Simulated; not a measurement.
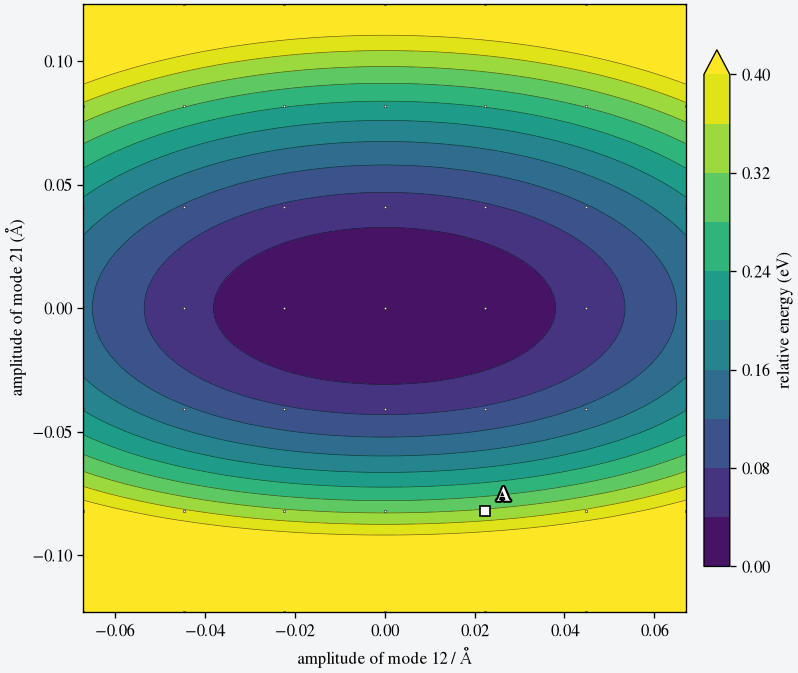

MgO (P6_3/mmc, No. 194; 8 atoms in the cell). The energy is mapped over two normal modes frozen in (zone-centre modes of the 8-atom cell of this scan, which folds in the wave vector (0, 1/2, 1/2) of the primitive cell). The first coordinate is: amplitude of mode 12 (373 cm⁻¹), largest displacement; the second: amplitude of mode 21 (498 cm⁻¹), largest displacement. Nothing is relaxed (the cell and all other modes fixed). The scan uses a 7 × 7 grid; 28 points were computed and 21 follow by symmetry. Points are written as (first, second). Energies: eV per cell, counted from the lowest grid point. Method: DFT PBEsol, scalar-relativistic, plane waves, PAW. Settings: cutoff 520 eV, k-mesh 8×8×8, gaussian smearing 0.05 eV, no spin polarisation.

In the figure: filled contours, dots at the grid points, one colour for all values above the top of the scale, the point A. Between grid points the surface is interpolated.

> Is A at rest? If not, where is it pushed?

A, at (0.022 Å, −0.082 Å), is not a stationary point. The computed force is 1.2 eV for each Å towards smaller values of the first coordinate and 8.2 eV for each Å towards larger values of the second coordinate.

PAW datasets: the set soft_1.

Run time: the run behind this (8 atoms in its input) needed 16 min on 2 threads of Arm Neoverse N1. Launch command: `dft run input.yaml --threads 2 --pin off --max-ram 4096MiB --backend cpu --events-out ev --progress --plain --runs-dir out`. The host was shared, and the program was a development build.
